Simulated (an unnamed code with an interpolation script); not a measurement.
# What G₀W₀ does to the density of states of CaSnO₃

CaSnO₃, trigonal, space group R3̄ (No. 148), a = 5.487 Å and c = 15.287 Å. LDA levels and G₀W₀ quasiparticle levels, both computed with an electronic-structure code and interpolated to a dense mesh through Wannier functions; each level is drawn as a Gaussian (σ = 0.21 eV), and only the bands next to the gap are shown, the empty ones as far up as the interpolation can be trusted.

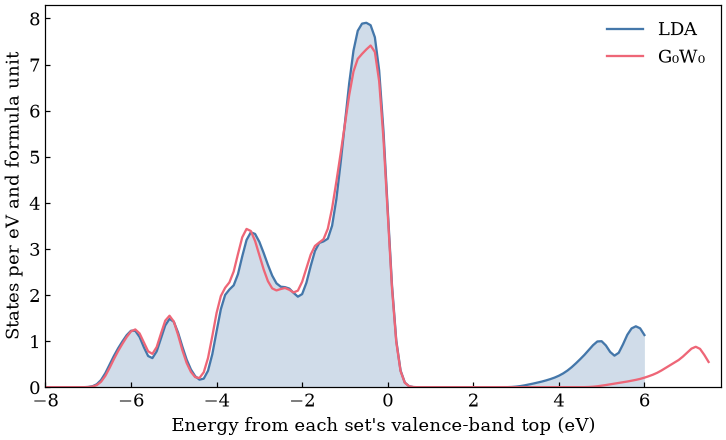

The quasiparticle correction widens the gap from 3.08 to 4.88 eV. Basis and mesh are finite, so the G₀W₀ gap isn't fully converged. It also depends on the LDA levels that it starts from.

Wall times in the study that this comes from, which may hold more runs than are used here (LDA, CaSnO3, 10 atoms, k-mesh 4×4×4, cutoff 420 eV), all on 1 × NVIDIA H100 80GB HBM3 (shared by up to 6 runs) with 3 threads of AMD EPYC 7R13 (Zen 3), shared host:

| run | empty bands | screening cutoff | frequencies | wall time |
| --- | --- | --- | --- | --- |
| SCF and Wannier overlaps | – | – | – | 3.1 min |
| G0W0 | 554 | 150 eV | contour deformation | 2.6 min |
